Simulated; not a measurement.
# Bands by layer and vacuum level of the (100) face of fcc Pd (6-atom slab)

Aim: the bands that angle-resolved photoemission would see on the (100) face of fcc Pd (6-atom slab), and the vacuum level. Spin–orbit coupling is left out of the bands unless a step names it.

What experiments report for this system:
- Relaxation, change of first interlayer spacing d12 relative to bulk spacing, clean surface after hydrogen desorption: 0.6 % (LEED I/V analysis; single crystal held above the hydrogen desorption temperature; 400 K; Measured hot at 400 K after hydrogen desorption; clean and hollow-H models fit almost equally well; no error bar given). “Effect of hydrogen on the atomic structure of Pd(001)”, 2004, arxiv:cond-mat/0411685.
- Core-level shift, Pd 3d5/2 surface component relative to bulk, towards lower binding energy: -0.4 eV (synchrotron XPS, photon energy 500 eV; clean sputtered and annealed Pd(100); from a two-component fit of overlapping peaks; overall resolution about 0.2 eV). “The pseudomorphic to bulk fcc phase transition of thin Ni films on Pd(100)”, 2004, arxiv:cond-mat/0401221.

Calculated with an electronic-structure code; DFT, PBEsol, plane-wave PAW, scalar-relativistic; PAW set soft_1.

## (1) The structure

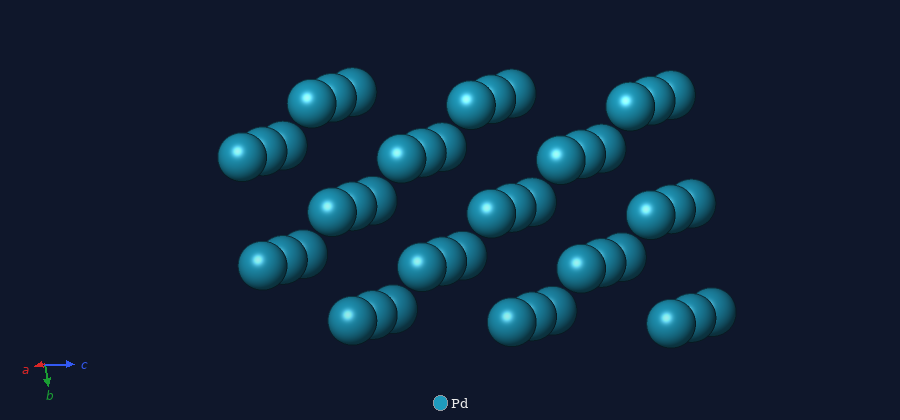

Start, viewed from the side, with the c axis across the page; palladium blue. 2×2×1 cells are drawn. Some periodic images of atoms are drawn too.

The cell holds 6 atoms: 6 Pd. Its edges and angles: a = 2.753 Å, b = 3.893 Å, c = 22.733 Å, α = 90.0°, β = 90.0°, γ = 135.0°. It derives from Pd. How the cell was made: stoichiometric; both faces alike. Regions: L1, 1 atom (1 Pd); L2, 1 atom (1 Pd); L3, 1 atom (1 Pd); mid, 1 atom (1 Pd); rest, 2 atoms (2 Pd). Vacuum lies along c.

## (2) Relaxing the atoms

The cut or typed positions aren't at rest, and spectra shift with geometry, so the relaxation comes first. 2 atoms are held to stand for the bulk.

File input.yaml:

```yaml
crystal:
  lattice:
    - [2.7527666992, 0.0, 0.0]
    - [-2.7527666992, 2.7527666992, 0.0]
    - [0.0, 0.0, 22.7325]
  atoms:
    - { symbol: Pd, position: [1.0, 1.0, 0.714065765] }
    - { symbol: Pd, position: [1.0, 0.5, 0.628439459] }
    - { symbol: Pd, position: [1.0, 1.0, 0.542813153] }
    - { symbol: Pd, position: [1.0, 0.5, 0.457186847] }
    - { symbol: Pd, position: [1.0, 1.0, 0.371560541] }
    - { symbol: Pd, position: [1.0, 0.5, 0.285934235] }
kpoints:
  mp_grid: { grid: [16, 16, 1] }
scf:
  occupations: { method: fermi_dirac, width: 0.05 }
  n_extra_bands: 8
hamiltonian:
  xc: pbesol
  pseudopotentials: { kind: paw, paw: { folder: soft_1 }, xc_functional: pbe }
output:
  forces: true
  write_potential: true
  volumetric_format: []
relax:
  f_tol: 0.03
  max_steps: 45
  constraints: [{ sites: [2, 3] }]
```

Launch:

```bash
> dft run input.yaml --threads 8 --pin off --max-ram 22528MiB --backend cpu --events-out ev --progress --plain --runs-dir out
```

Numbers of over 12 decimals in the logs are rounded to 6 here.

Output:

```text
scf.n_extra_bands = 8 over 54 filled bands (N_el = 108.0): the run solves 62 bands
Engine: dft, aarch64-unknown-linux-gnu
Pseudopotentials: kind: paw
Pseudopotential: Pd, paw, valence charge 18, recommended cutoff 420 eV (normal), soft_1/Pd.paw
Functional definition: PBEsol
  exchange = pbesol_x
  correlation = pbesol_c
Crystal: 6 atoms, lattice volume = 172.261 Å³
Basis set: ecut = 420 eV, 3423 PW (Γ), exchange–correlation on 40×54×320 points (8 copies of the dense FFT grid, shifted against one another)
Bands: 62, of which v1, the nominal top of the filled ones, is band 54 counted from 1 (53 counted from 0)
Symmetry: 16 space group operations
Space group: P4/nmm (ITA 129), of the structure as read, at distance tolerance 5.6e-5 Å
k-points: 45 of 256
Non-local potential: Pd, projectors of the file, l = 0: 2, l = 1: 2, l = 2: 2, l = 3: 1
PAW form: soft (Blöchl's): semilocal exchange-correlation on the pseudo side does not see the compensation charge
PAW frozen core: Pd, regenerated for the run's functional, and the local potential with it (the file was generated under x = pbe(κ = 0.804, μ = 0.219515), c = pbe(β = 0.066725))
PAW one-centre angular grid: Pd, 590 points (default); XC on 64 Gauss nodes
Initial density: superposition of atomic densities (neutral atoms: chi_scale 0, normalization atom)
Initial wavefunctions: pseudopotential atomic-orbital guess
Functional: x = pbesol(κ = 0.804, μ = 0.123457), c = pbesol(β = 0.046)
SCF iter   1: F=—  HF=-41445.383792 eV  |F-HF|=—  |Δ(HF+E_count)|=         —  Δρ=1.26e-1  dr2=3.97e1  ethr=3.10e-3  ⟨swp⟩=6.9  Hψ=10407  notcnv=0  defer=2
preconditioner: auto → LDOS  [metal: Δε(μ)=0.003 eV  Ē_g=5.476 eV  σ=0.050 eV  W_gap=0.02  n_scr=46 (ndim 8)  ℏωp=21.9 eV  f_vac=0.450  D(μ)=12.96/eV (n_scr^D=162)  β→1.0]
SCF iter   2: F=—  HF=-41448.409508 eV  |F-HF|=—  |Δ(HF+E_count)|=    3.03e0  Δρ=1.53e-1  dr2=3.62e1  ethr=3.10e-3  ⟨swp⟩=3.7  Hψ=7726  notcnv=0  defer=39
SCF iter   3: F=—  HF=-41438.549463 eV  |F-HF|=—  |Δ(HF+E_count)|=    9.86e0  Δρ=2.37e-2  dr2=1.31e0  ethr=3.10e-3  ⟨swp⟩=3.0  Hψ=7261  notcnv=0  defer=72
SCF iter   4: F=—  HF=-41438.446811 eV  |F-HF|=—  |Δ(HF+E_count)|=   1.03e-1  Δρ=4.89e-3  dr2=4.77e-1  ethr=1.21e-3  ⟨swp⟩=2.2  Hψ=4502  notcnv=0  defer=61
SCF iter   5: F=—  HF=-41438.416330 eV  |F-HF|=—  |Δ(HF+E_count)|=   3.05e-2  Δρ=2.16e-3  dr2=2.11e-2  ethr=4.42e-4  ⟨swp⟩=2.3  Hψ=3872  notcnv=0  defer=61
SCF iter   6: F=—  HF=-41438.415047 eV  |F-HF|=—  |Δ(HF+E_count)|=   1.28e-3  Δρ=7.09e-4  dr2=1.48e-3  ethr=1.95e-5  ⟨swp⟩=2.0  Hψ=4036  notcnv=0  defer=61
SCF iter   7: F=—  HF=-41438.414985 eV  |F-HF|=—  |Δ(HF+E_count)|=   6.20e-5  Δρ=4.25e-4  dr2=5.95e-4  ethr=1.37e-6  ⟨swp⟩=2.2  Hψ=4040  notcnv=0  defer=61
SCF iter   8: F=—  HF=-41438.414983 eV  |F-HF|=—  |Δ(HF+E_count)|=   1.41e-6  Δρ=1.79e-4  dr2=2.36e-4  ethr=5.51e-7  ⟨swp⟩=2.2  Hψ=4002  notcnv=0  defer=61
SCF iter   9: F=—  HF=-41438.414973 eV  |F-HF|=—  |Δ(HF+E_count)|=   1.04e-5  Δρ=9.17e-5  dr2=4.10e-5  ethr=2.19e-7  ⟨swp⟩=1.3  Hψ=2898  notcnv=0  defer=61
SCF iter  10: F=-41438.414971 eV  HF=-41438.414972 eV  |F-HF|=1.57e-6  |Δ(HF+E_count)|=   4.62e-7  Δρ=2.58e-5  dr2=2.34e-6  ethr=2.08e-8  ⟨swp⟩=12.2  Hψ=23943  notcnv=0
SCF 1 converged in 10 iterations: F = -41438.414971 eV  dr2 = 2.34e-6
  Residual-converged pass: ⟨swp⟩=1.0  Hψ=2970  notcnv=0  max |occ|·‖R‖ = 7.0e-9 eV (tolerance 1.0e-8 eV)  dr2=2.34e-6  dr2_onsite=5.47e-8  max |Δocc| = 8.0e-11
  greatest PAW one-centre occupation: 0.999 electrons in one spin orbital (limit 2), on the Pd atom at site 5 (counted from 0), in its partial waves of l = 0
relax step   1: F+E_penalty+E_count = -41438.41497080 eV  Δ(F+E_penalty+E_count) = +0.000e0 eV  max|allowed force component| = 2.814e-1 eV/Å  Δτ_max = 0.0000 Å  (10 SCF iters, dr2 threshold 2.25e-5 eV, accepted)
Initial density: handed on by an earlier stage of this run
Initial wavefunctions: those handed on with the density
iter 1 solved again at ethr=6.39e-4 eV; its pass at ethr=3.10e-3 eV (dr2=6.91e-1 eV) is discarded
SCF iter   1: F=—  HF=-41438.497881 eV  |F-HF|=—  |Δ(HF+E_count)|=         —  Δρ=1.31e-2  dr2=6.58e-1  ethr=6.39e-4  ⟨swp⟩=1.4  Hψ=10109  notcnv=0  defer=50
preconditioner: auto → LDOS  [metal: Δε(μ)=0.016 eV  Ē_g=5.993 eV  σ=0.050 eV  W_gap=0.08  n_scr=46 (ndim 8)  ℏωp=21.9 eV  f_vac=0.450  D(μ)=12.55/eV (n_scr^D=162)  β→1.0]
SCF iter   2: F=—  HF=-41438.496303 eV  |F-HF|=—  |Δ(HF+E_count)|=   1.58e-3  Δρ=8.13e-3  dr2=6.02e-1  ethr=6.09e-4  ⟨swp⟩=3.0  Hψ=4620  notcnv=0  defer=51
SCF iter   3: F=—  HF=-41438.434624 eV  |F-HF|=—  |Δ(HF+E_count)|=   6.17e-2  Δρ=3.41e-3  dr2=6.87e-2  ethr=5.57e-4  ⟨swp⟩=2.0  Hψ=4173  notcnv=0  defer=51
SCF iter   4: F=—  HF=-41438.432421 eV  |F-HF|=—  |Δ(HF+E_count)|=   2.20e-3  Δρ=1.25e-3  dr2=8.48e-3  ethr=6.36e-5  ⟨swp⟩=2.0  Hψ=4258  notcnv=0  defer=53
SCF iter   5: F=—  HF=-41438.431361 eV  |F-HF|=—  |Δ(HF+E_count)|=   1.06e-3  Δρ=3.95e-4  dr2=6.36e-4  ethr=7.85e-6  ⟨swp⟩=2.0  Hψ=4073  notcnv=0  defer=54
SCF iter   6: F=—  HF=-41438.431224 eV  |F-HF|=—  |Δ(HF+E_count)|=   1.37e-4  Δρ=2.02e-4  dr2=1.38e-4  ethr=5.89e-7  ⟨swp⟩=2.0  Hψ=3918  notcnv=0  defer=55
SCF iter   7: F=—  HF=-41438.431223 eV  |F-HF|=—  |Δ(HF+E_count)|=   1.05e-6  Δρ=1.24e-4  dr2=6.01e-5  ethr=1.28e-7  ⟨swp⟩=1.5  Hψ=2840  notcnv=0  defer=55
SCF iter   8: F=—  HF=-41438.431222 eV  |F-HF|=—  |Δ(HF+E_count)|=   1.22e-6  Δρ=4.43e-5  dr2=1.70e-5  ethr=5.57e-8  ⟨swp⟩=1.4  Hψ=2870  notcnv=0  defer=55
SCF iter   9: F=-41438.431221 eV  HF=-41438.431222 eV  |F-HF|=1.20e-6  |Δ(HF+E_count)|=   5.73e-9  Δρ=2.32e-5  dr2=1.44e-6  ethr=4.58e-9  ⟨swp⟩=12.0  Hψ=23509  notcnv=0
SCF 2 converged in 9 iterations: F = -41438.431221 eV  dr2 = 1.44e-6
relax step   2: F+E_penalty+E_count = -41438.43122077 eV  Δ(F+E_penalty+E_count) = -1.625e-2 eV  max|allowed force component| = 1.387e-1 eV/Å  Δτ_max = 0.1180 Å  (9 SCF iters, dr2 threshold 4.95e-6 eV, accepted)
SCF iter   1: F=—  HF=-41438.440845 eV  |F-HF|=—  |Δ(HF+E_count)|=         —  Δρ=3.27e-3  dr2=2.98e-2  ethr=5.22e-4  ⟨swp⟩=4.4  Hψ=5528  notcnv=0  defer=55
preconditioner: auto → LDOS  [metal: Δε(μ)=0.002 eV  Ē_g=6.025 eV  σ=0.050 eV  W_gap=0.01  n_scr=46 (ndim 8)  ℏωp=21.9 eV  f_vac=0.450  D(μ)=12.87/eV (n_scr^D=162)  β→1.0]
SCF iter   2: F=—  HF=-41438.440906 eV  |F-HF|=—  |Δ(HF+E_count)|=   6.10e-5  Δρ=2.30e-3  dr2=4.37e-2  ethr=2.76e-5  ⟨swp⟩=3.1  Hψ=5812  notcnv=0  defer=54
SCF iter   3: F=—  HF=-41438.435650 eV  |F-HF|=—  |Δ(HF+E_count)|=   5.26e-3  Δρ=7.13e-4  dr2=2.18e-3  ethr=2.76e-5  ⟨swp⟩=2.0  Hψ=4287  notcnv=0  defer=54
SCF iter   4: F=—  HF=-41438.435638 eV  |F-HF|=—  |Δ(HF+E_count)|=   1.14e-5  Δρ=5.18e-4  dr2=7.78e-4  ethr=2.02e-6  ⟨swp⟩=2.9  Hψ=5354  notcnv=0  defer=54
SCF iter   5: F=—  HF=-41438.435318 eV  |F-HF|=—  |Δ(HF+E_count)|=   3.20e-4  Δρ=8.51e-5  dr2=7.49e-5  ethr=7.20e-7  ⟨swp⟩=2.2  Hψ=4370  notcnv=0  defer=54
SCF iter   6: F=—  HF=-41438.435314 eV  |F-HF|=—  |Δ(HF+E_count)|=   4.53e-6  Δρ=3.71e-5  dr2=5.14e-6  ethr=6.94e-8  ⟨swp⟩=2.1  Hψ=3838  notcnv=0  defer=54
SCF iter   7: F=—  HF=-41438.435314 eV  |F-HF|=—  |Δ(HF+E_count)|=   1.93e-7  Δρ=2.07e-5  dr2=1.64e-6  ethr=1.11e-9  ⟨swp⟩=11.6  Hψ=22757  notcnv=0
SCF iter   8: F=-41438.435314 eV  HF=-41438.435314 eV  |F-HF|=6.06e-7  |Δ(HF+E_count)|=   8.28e-8  Δρ=1.11e-5  dr2=6.85e-7  ethr=1.11e-9  ⟨swp⟩=10.8  Hψ=21032  notcnv=0
SCF 3 converged in 8 iterations: F = -41438.435314 eV  dr2 = 6.85e-7
relax step   3: F+E_penalty+E_count = -41438.43531362 eV  Δ(F+E_penalty+E_count) = -4.093e-3 eV  max|allowed force component| = 4.826e-3 eV/Å  Δτ_max = 0.0346 Å  (8 SCF iters, dr2 threshold 1.20e-6 eV, accepted)
iter 1 solved again at ethr=6.28e-10 eV; its pass at ethr=3.10e-3 eV (dr2=6.79e-7 eV) is discarded
SCF iter   1: F=—  HF=-41438.435324 eV  |F-HF|=—  |Δ(HF+E_count)|=         —  Δρ=1.11e-5  dr2=6.77e-7  ethr=6.28e-10  ⟨swp⟩=1.0  Hψ=6876  notcnv=0  defer=54
preconditioner: auto → LDOS  [metal: Δε(μ)=0.001 eV  Ē_g=6.011 eV  σ=0.050 eV  W_gap=0.00  n_scr=46 (ndim 8)  ℏωp=21.9 eV  f_vac=0.449  D(μ)=12.85/eV (n_scr^D=162)  β→1.0]
SCF iter   2: F=—  HF=-41438.435314 eV  |F-HF|=—  |Δ(HF+E_count)|=   9.78e-6  Δρ=1.11e-5  dr2=2.77e-7  ethr=6.27e-10  ⟨swp⟩=2.0  Hψ=3938  notcnv=0  defer=54
SCF iter   3: F=—  HF=-41438.435314 eV  |F-HF|=—  |Δ(HF+E_count)|=   1.82e-8  Δρ=5.89e-6  dr2=1.90e-7  ethr=2.56e-10  ⟨swp⟩=2.1  Hψ=4353  notcnv=0  defer=54
SCF iter   4: F=-41438.435314 eV  HF=-41438.435314 eV  |F-HF|=2.33e-8  |Δ(HF+E_count)|=   3.72e-9  Δρ=2.64e-6  dr2=2.99e-8  ethr=9.26e-11  ⟨swp⟩=8.9  Hψ=19514  notcnv=0
SCF 4 converged in 4 iterations: F = -41438.435314 eV  dr2 = 2.99e-8
relax step   4: F+E_penalty+E_count = -41438.43531420 eV  Δ(F+E_penalty+E_count) = -5.783e-7 eV  max|allowed force component| = 4.845e-3 eV/Å  Δτ_max = 0.0000 Å  (4 SCF iters, accepted)
NSCF: frozen V_eff on 45 k-points
the band table was solved once a step of the walk had ended and its energy, with any forces and stress, was formed, with the checks that follow a solve (12928 applications of the Hamiltonian). They found nothing against the state; the energy, forces and stress were not computed again (output.eigenvalues in the input reference)
WARN: The output density's exchange-correlation potential varies sharply where the density is thin. Do not read a vacuum level from v_tot or v_xc, or from such a field of the output density. On a cell that repeats whose density bears no net charge and no dipole along the vacuum's axis use v_es (v_loc + v_h of the components); under efield.dipole_correction with no amplitude use v_es + v_field, which holds any externa [...]
SCF converged after 4 iterations
Free energy (F): -41438.435314 eV
Harris-Foulkes:  -41438.435314 eV  (|F-HF|=2.33e-8)
Internal energy: -41438.328595 eV  (E = F + TS)
E sigma→0 (E₀):  -41438.381955 eV
Entropy (-TS):   -0.106719 eV (-17.786 meV/atom)
Fermi energy:    7.486807 eV
--- Per-component energies (eV) ---
  E_band       = -2135.564970
  E_kinetic    = 2689.278276
  E_local      = -142082.295430  (includes V_loc(G=0)·N_el)
  E_nonlocal   = 2236.922621
  E_hartree    = 69313.234621
  E_xc         = -823.923788
  E_vxc        = -1045.496309  (∫ρ·V_xc dr)
  E_paw        = -22471.621916  (= ΣΔE_a)
  E_vpaw       = -2560.471872  (= ΣTr[D̂ρ^β])
  E_aug_tail   = 0.001351  (compensation charges beyond the density's cutoff)
  E_ewald      = 49698.260518
  E_core_change = 1.815151  (= ΣΔE_core)
  E_smearing   = -0.106719  (= −TS)
  E_closure    = 0.000000  (closes the sum)
  Σ components = -41438.435314   (vs F -41438.435314, Δ=0.00e0)
--- Forces (eV/Å), atoms counted from 1 ---
  atom   1  Pd     0.00000000     0.00000000     0.00484520
  atom   2  Pd     0.00000000     0.00000000    -0.00396250
  atom   3  Pd     0.00000000     0.00000000    -0.12919116
  atom   4  Pd     0.00000000     0.00000000     0.12919116
  atom   5  Pd     0.00000000     0.00000000     0.00396250
  atom   6  Pd     0.00000000     0.00000000    -0.00484520
  max |Σ_I F_I| component: 1.04e-17 eV/Å
--- Band table (eV; the first three rows and the last of 45) ---
  k-point 0: bands = [... 50 lower, 6.8004, 7.1221, 7.2975, 7.2975, 7.4250, 7.4865, 7.6808, 7.6808, ... 4 higher]
  k-point 1: bands = [... 50 lower, 6.9004, 6.9702, 7.1622, 7.3680, 7.3687, 7.3785, 7.4618, 7.6925, ... 4 higher]
  k-point 2: bands = [... 50 lower, 6.7809, 6.8717, 6.9409, 7.2263, 7.2743, 7.3116, 7.5414, 7.6814, ... 4 higher]
  k-point 44: bands = [... 50 lower, 7.7422, 7.7422, 8.0938, 8.0938, 11.3459, 11.3459, 12.9340, 12.9340, ... 4 higher]
--- Relaxed structure (4 steps of the walk, 4 accepted, 0 SCFs on fresh bases) ---
  F+E_penalty+E_count = -41438.43531420 eV   max|allowed force component| = 4.845e-3 eV/Å
  atoms:
    - { symbol: Pd, position: [1.0, 1.0, 0.710397] }
    - { symbol: Pd, position: [1.0, 0.5, 0.627080] }
    - { symbol: Pd, position: [1.0, 1.0, 0.542813153] }
    - { symbol: Pd, position: [1.0, 0.5, 0.457186847] }
    - { symbol: Pd, position: [1.0, 1.0, 0.372920] }
    - { symbol: Pd, position: [1.0, 0.5, 0.289603] }
```

The job ended after 11 s (8 threads of Arm Neoverse V2, shared host; peak memory 0.91 GiB; 81 s of CPU time).

Relaxation path:

```
step  energy less that of the first step (eV)  largest force component (eV/Å)
   1                                   0.0000                          0.2814
   2                                  -0.0163                          0.1387
   3                                  -0.0203                          0.0048
   4                                  -0.0203                          0.0048
```

The run keeps the 16 symmetry operations that it works with, so distortions that break them were not tested.

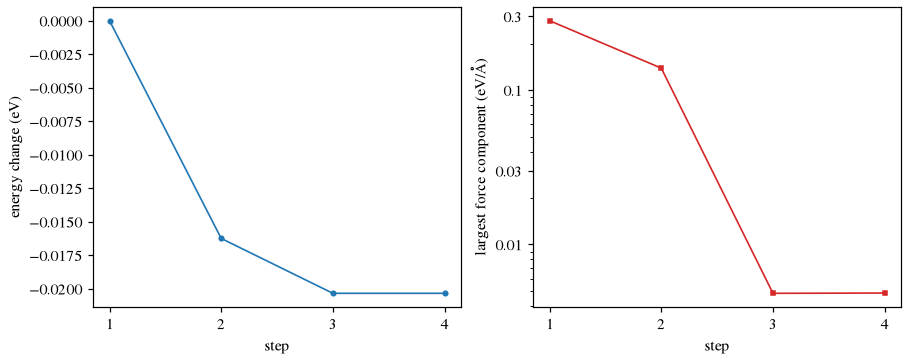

Energy and largest force along the relaxation.

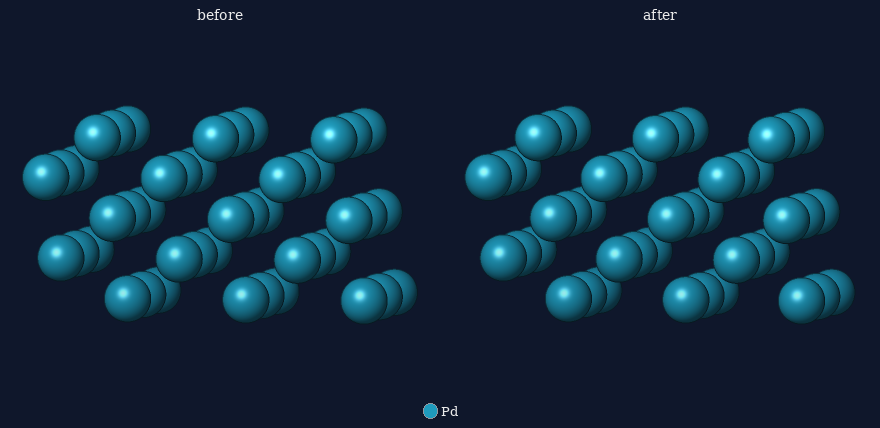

The structure before and after the relaxation, drawn at the same scale.

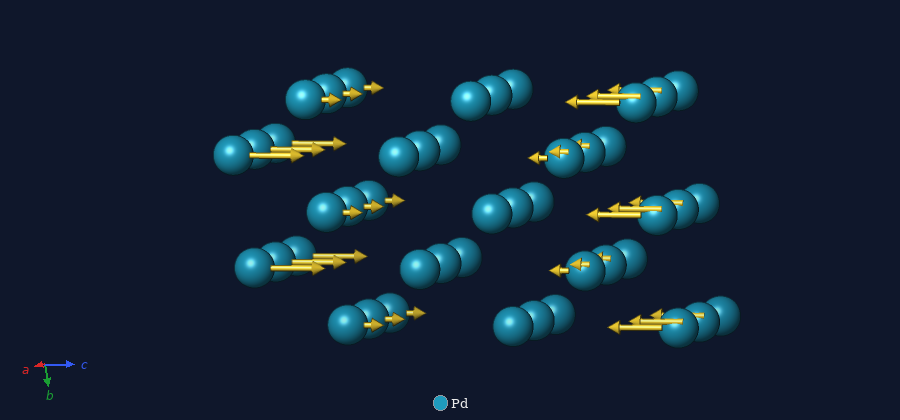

Displacements in the relaxation, exaggerated; the longest in the cell stands for 0.08 Å. 2×2×1 cells are drawn. Some periodic images of atoms are drawn too.

The atoms that moved most (Å):

```
atom     dx     dy      dz  length
 Pd6  0.000  0.000   0.083   0.083
 Pd1  0.000  0.000  -0.083   0.083
 Pd5  0.000  0.000   0.031   0.031
 Pd2  0.000  0.000  -0.031   0.031
```

Final coordinates:

```cif
data_structure
_symmetry_space_group_name_H-M 'P 1'
_symmetry_Int_Tables_number 1
_cell_length_a 2.7528
_cell_length_b 3.8930
_cell_length_c 22.7325
_cell_angle_alpha 90.000
_cell_angle_beta 90.000
_cell_angle_gamma 135.000
_cell_volume 172.26
loop_
_atom_site_label
_atom_site_type_symbol
_atom_site_fract_x
_atom_site_fract_y
_atom_site_fract_z
_atom_site_occupancy
Pd1 Pd 0.00000 0.00000 0.71040 1
Pd2 Pd 0.00000 0.50000 0.62708 1
Pd3 Pd 0.00000 0.00000 0.54281 1
Pd4 Pd 0.00000 0.50000 0.45719 1
Pd5 Pd 0.00000 0.00000 0.37292 1
Pd6 Pd 0.00000 0.50000 0.28960 1
```

This step gave:

```
free energy               : -41438.4353 eV
energy at zero smearing   : -41438.3820 eV
smearing term TS          : 0.1067 eV
Fermi energy              : 7.487 eV
symmetry operations       : 16
work function, upper face : 5.223 eV
work function, lower face : 5.223 eV
```

The relaxation ends 3.4 meV an atom lower, with a largest force component of 0.0048 eV/Å on the free atoms.

(Part 1 of 4 ends here.)

[Logs are printed without paths, hosts, clocks, repeated set-up lines and the standing remarks that a program may print on its own settings, such as how far it seeks lower states.]

[Hosts, paths, dates, database ids (printed as entryN), source tags and the programs' standing remarks are cut or masked in the printed files.]

[Maps of the electrostatic potential energy from the program leave out the sawtooth potential of an applied field or a dipole correction, so their vacuum need not be flat; work functions include it.]
